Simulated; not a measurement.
# The cluster K2S2− (doublet): single points with varied inputs

How do the results and run time of the cluster K2S2− (doublet) respond when the settings are drawn wide?

Method: the settings change from run to run; program: unnamed code, Gaussian basis.

## Step 1: The relaxed structure

An earlier r2SCAN-D4 in a triple-zeta def2 set relaxation fixed the geometry.

4 atoms, charge -1, spin multiplicity 2.

Atoms are counted from 1 here; the program's logs count them from 0.

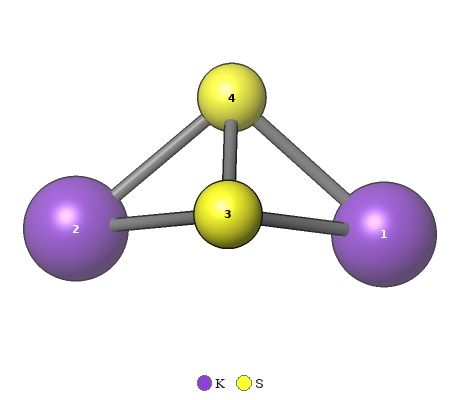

The structure; potassium purple, sulfur yellow; atoms are numbered from 1 in the order of the file.

Coordinates:

```
atom    x (Å)    y (Å)    z (Å)
  K1   0.1589  -1.0233  -2.0858
  K2  -1.5735   0.2642   1.6961
  S3   1.0637  -0.5268   0.6666
  S4   0.3509   1.2859  -0.2769
```

## Step 2: r2SCAN0/def2-TZVPD

Options: D3(BJ) with three-body dispersion.

Contents of in.yaml:

```yaml
crystal:
  periodic: [false, false, false]
  atoms:
    - {symbol: K, position_ang: [0.158941, -1.023281, -2.085761]}
    - {symbol: K, position_ang: [-1.573524, 0.264246, 1.696144]}
    - {symbol: S, position_ang: [1.063703, -0.526842, 0.666568]}
    - {symbol: S, position_ang: [0.350880, 1.285877, -0.276950]}
basis:
  gaussian: {orbitals: def2-TZVPD}
total_charge: -1
magnetization: {spin_polarized: true, initial_magnetization: 1}
hamiltonian: {xc: {name: r2SCAN0}, dispersion: d3bjatm}
scf: {omitted_lower_state_checks: [starts]}
output: {forces: true}
```

Launch:

```bash
$ dft run in.yaml --threads 4 --pin off --events-out ev --progress --plain --max-ram 3916MiB
```

Output:

```text
Functional definition: r2SCAN0
  name "r2SCAN0"
  cite "Bursch, Neugebauer, Ehlert & Grimme, J. Chem. Phys. 156, 134105 (2022) doi:10.1063/5.0086040"
  cite "Furness, Kaplan, Ning, Perdew & Sun, J. Phys. Chem. Lett. 11, 8208 (2020) doi:10.1021/acs.jpclett.0c02405"
  cite "Furness, Kaplan, Ning, Perdew & Sun, J. Phys. Chem. Lett. 11, 9248 (2020) doi:10.1021/acs.jpclett.0c03077"
  parent r2scan
  parameter a = 0.25
  parameter k0 = 0.174
  parameter k1 = 0.065
  parameter a1 = 4.9479
  exchange = (1 - a)*r2scan_x(k0 = k0, k1 = k1, a1 = a1) + a*exact_x
  correlation = r2scan_c
these checks for a lower state are left out or cut short: starts
1380 factors; their error is unknown
mean field evaluation 1: about -54320.0149 eV, gradient 6.0e0 eV
mean field evaluation 2: about -54320.2260 eV, gradient 3.9e0 eV
mean field evaluation 4: about -54320.3149 eV, gradient 2.9e-1 eV
mean field evaluation 8: about -54320.5395 eV, gradient 1.2e-1 eV
mean field evaluation 16: about -54320.5396 eV, gradient 2.0e-4 eV
mean field -54320.53955943 eV, -1996.2430090249 hartree, gradient 4.3e-5 eV, S^2 0.750176; 0 other end points of the search recorded, 0 dependent functions left out
the calculation of the forces begins
reference -54320.53963912 eV, -1996.2430119535 hartree; 36, 35 occupied and 128, 129 virtual orbitals, 1380 factors
Total energy: -54320.59157309 eV, -1996.2449204917 hartree
Atom 0 at     0.158941    -1.023281    -2.085761 Å, force    -0.007916     0.025037     0.053873 eV/Å
Atom 1 at    -1.573524     0.264246     1.696144 Å, force     0.037718    -0.009047    -0.045597 eV/Å
Atom 2 at     1.063703    -0.526842     0.666568 Å, force    -0.097648     0.202224    -0.113356 eV/Å
Atom 3 at     0.350880     1.285877    -0.276950 Å, force     0.067847    -0.218214     0.105081 eV/Å
Dipole moment:     0.181187     0.097255     0.049961 e Å
Checks for a lower state left out: starts
```

Wall time 16 s (4 threads of Arm Neoverse V1, shared host); peak memory 0.81 GiB.

Largest force 0.252 eV/Å, ⟨S²⟩ 0.750.

## Step 3: rPW86-PBE/def2-TZVPP

Options: multiplicity 4, coordinates scaled by 1.25, a point charge of 2.00 e beside it, rVV10 dispersion.

Contents of in.yaml:

```yaml
crystal:
  periodic: [false, false, false]
  atoms:
    - {symbol: K, position_ang: [0.198676, -1.279101, -2.607201]}
    - {symbol: K, position_ang: [-1.966905, 0.330308, 2.120180]}
    - {symbol: S, position_ang: [1.329628, -0.658553, 0.833209]}
    - {symbol: S, position_ang: [0.438600, 1.607347, -0.346188]}
basis:
  gaussian: {orbitals: def2-TZVPP, point_charges: [{charge: 2.00, position_ang: [6.262, 0.763, -0.445]}]}
total_charge: -1
magnetization: {spin_polarized: true, initial_magnetization: 3}
hamiltonian: {xc: {name: rPW86-PBE}, dispersion: rvv10}
scf: {omitted_lower_state_checks: [starts]}
output: {forces: true}
```

Same command.

Output, shortened:

```text
Functional definition: rPW86-PBE+rVV10
  name "rPW86-PBE+rVV10"
  cite "Murray, Lee & Langreth, J. Chem. Theory Comput. 5, 2754 (2009) doi:10.1021/ct900365q"
  cite "Perdew, Burke & Ernzerhof, Phys. Rev. Lett. 77, 3865 (1996) doi:10.1103/PhysRevLett.77.3865"
  cite "Vydrov & Van Voorhis, J. Chem. Phys. 133, 244103 (2010) doi:10.1063/1.3521275"
  cite "Sabatini, Gorni & de Gironcoli, Phys. Rev. B 87, 041108(R) (2013) doi:10.1103/PhysRevB.87.041108"
  parent "pbe"
[...]
1218 factors; their error is unknown
[...]
mean field -54362.66462941 eV, -1997.7910767934 hartree, gradient 1.7e-6 eV, S^2 3.756427; 0 other end points of the search recorded, 0 dependent functions left out
[...]
reference -54362.66475146 eV, -1997.7910812785 hartree; 37, 34 occupied and 113, 116 virtual orbitals, 1218 factors
Total energy: -54362.66475146 eV, -1997.7910812785 hartree
Atom 0 at     0.198676    -1.279101    -2.607201 Å, force     0.473080     0.422431     0.628277 eV/Å
Atom 1 at    -1.966905     0.330308     2.120180 Å, force     0.858590     0.050967    -0.614121 eV/Å
Atom 2 at     1.329628    -0.658553     0.833209 Å, force     0.160737    -0.064909    -0.071854 eV/Å
Atom 3 at     0.438600     1.607347    -0.346188 Å, force    -0.189671    -0.160448     0.039881 eV/Å
Dipole moment:    -3.498371    -0.232449     1.378007 e Å
Checks for a lower state left out: starts
```

Wall time 36 s (4 threads of Arm Neoverse V1, shared host); peak memory 0.64 GiB.

Largest force 1.057 eV/Å, ⟨S²⟩ 3.756.

## Step 4: r2SCAN0/STO-3G

Set apart from the defaults: restricted open-shell orbitals, atoms shaken by 0.08 Å, D4 dispersion, high accuracy.

Contents of in.yaml:

```yaml
crystal:
  periodic: [false, false, false]
  atoms:
    - {symbol: K, position_ang: [0.202815, -1.065184, -2.079137]}
    - {symbol: K, position_ang: [-1.614199, 0.335568, 1.729636]}
    - {symbol: S, position_ang: [0.993027, -0.482771, 0.713934]}
    - {symbol: S, position_ang: [0.374337, 1.192400, -0.296153]}
basis:
  gaussian: {orbitals: STO-3G}
total_charge: -1
magnetization: {spin_polarized: false, initial_magnetization: 1}
hamiltonian: {xc: {name: r2SCAN0}, dispersion: d4}
accuracy: high
```

Same command.

Output, shortened:

```text
Functional definition: r2SCAN0
  name "r2SCAN0"
  cite "Bursch, Neugebauer, Ehlert & Grimme, J. Chem. Phys. 156, 134105 (2022) doi:10.1063/5.0086040"
  cite "Furness, Kaplan, Ning, Perdew & Sun, J. Phys. Chem. Lett. 11, 8208 (2020) doi:10.1021/acs.jpclett.0c02405"
  cite "Furness, Kaplan, Ning, Perdew & Sun, J. Phys. Chem. Lett. 11, 9248 (2020) doi:10.1021/acs.jpclett.0c03077"
  parent r2scan
[...]
980 factors; integrals over basis functions are off by at most 5.6e-8 eV
[...]
mean field -53742.58911359 eV, -1975.0037218892 hartree, gradient 3.1e-8 eV, S^2 0.750000; 10 other end points of the search recorded, 0 dependent functions left out
reference -53742.58911578 eV, -1975.0037219695 hartree; 36, 35 occupied and 8, 9 virtual orbitals, 980 factors
Total energy: -53742.62363976 eV, -1975.0049907026 hartree
```

It took 32 s on 4 threads of Arm Neoverse V1, shared host; peak memory 0.57 GiB.

## Step 5: The runs in one table

```
               level  charge  multiplicity              geometry  functions  energy (eV)  time
  r2SCAN0/def2-TZVPD      -1             2               relaxed        164   -54320.592  16 s
rPW86-PBE/def2-TZVPP      -1             4  scaled, point charge        150   -54362.665  36 s
      r2SCAN0/STO-3G      -1             2                shaken         44   -53742.624  32 s
```

## Step 6: What came out

| quantity | value |
| --- | --- |
| runs | 3 |
| quickest | r2SCAN0/def2-TZVPD, 16 s |
| slowest | rPW86-PBE/def2-TZVPP, 36 s |

What this shows: The runs differ in state or geometry as well as level, so their energies can't be set against each other. Run time spans a factor of 2, from r2SCAN0/def2-TZVPD to rPW86-PBE/def2-TZVPP. The jobs differ in tasks and options as well as level. At the r2SCAN-D4/def2-TZVPD geometry and in the same state, the sound runs without point charges leave forces up to 0.25 eV/Å (r2SCAN0/def2-TZVPD).
